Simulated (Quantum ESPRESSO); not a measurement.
# Vibrational spectrum of crystalline Ca

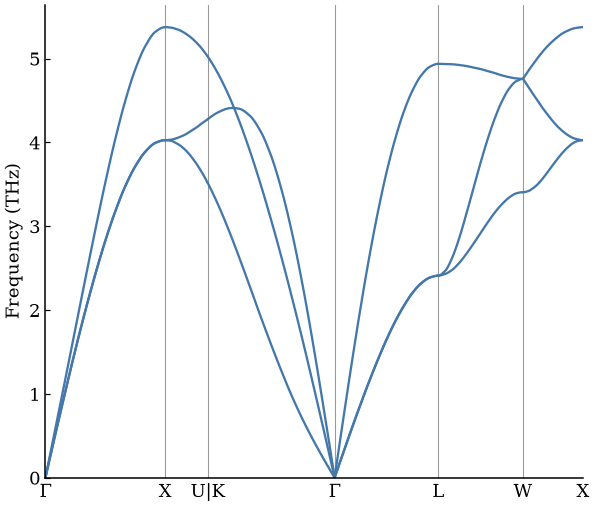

Calcium (Ca), cubic, space group Fm3̄m (No. 225), with a = 5.337 Å. Frequencies computed with LDA in Quantum ESPRESSO by linear response on a 4 × 4 × 4 mesh of wavevectors, at the computed lattice constants.

There is one atom in the primitive cell, so all three branches are acoustic. The slopes of the acoustic branches next to Γ give speeds of sound towards X of 3.3 km/s for the two transverse waves and 3.8 km/s for the longitudinal one. Along Γ–X, for example, the two lowest branches coincide: they are the transverse acoustic pair, which reaches 4.03 THz at X.

| point | frequencies (THz) |
| --- | --- |
| Γ | 0.00 (3×) |
| X | 4.03 (2×), 5.38 |
| U, K | 3.52, 4.28, 5.03 |
| L | 2.41 (2×), 4.94 |
| W | 3.41, 4.76 (2×) |

Wall times in the study that this comes from, which may hold more runs than are used here (LDA, Ca, 1 atom, k-mesh 12×12×12, cutoff 72 Ry), on shared hosts:

| program | run | q-mesh | hardware | wall time |
| --- | --- | --- | --- | --- |
| Quantum ESPRESSO's pw.x | SCF | – | 4 MPI ranks of Arm Neoverse V1 | 8.4 s |
| Quantum ESPRESSO's ph.x | phonons by linear response | 4×4×4 | 4 MPI ranks of Arm Neoverse V1 | 40 min |
| Quantum ESPRESSO's matdyn.x | phonon dispersion | 4×4×4 | 1 thread of Arm Neoverse V1 | 0.47 s |

Each time is that of one step. Some steps read the files of earlier runs, which need not all be listed here.

[This study's Quantum ESPRESSO runs used version 7.5.]
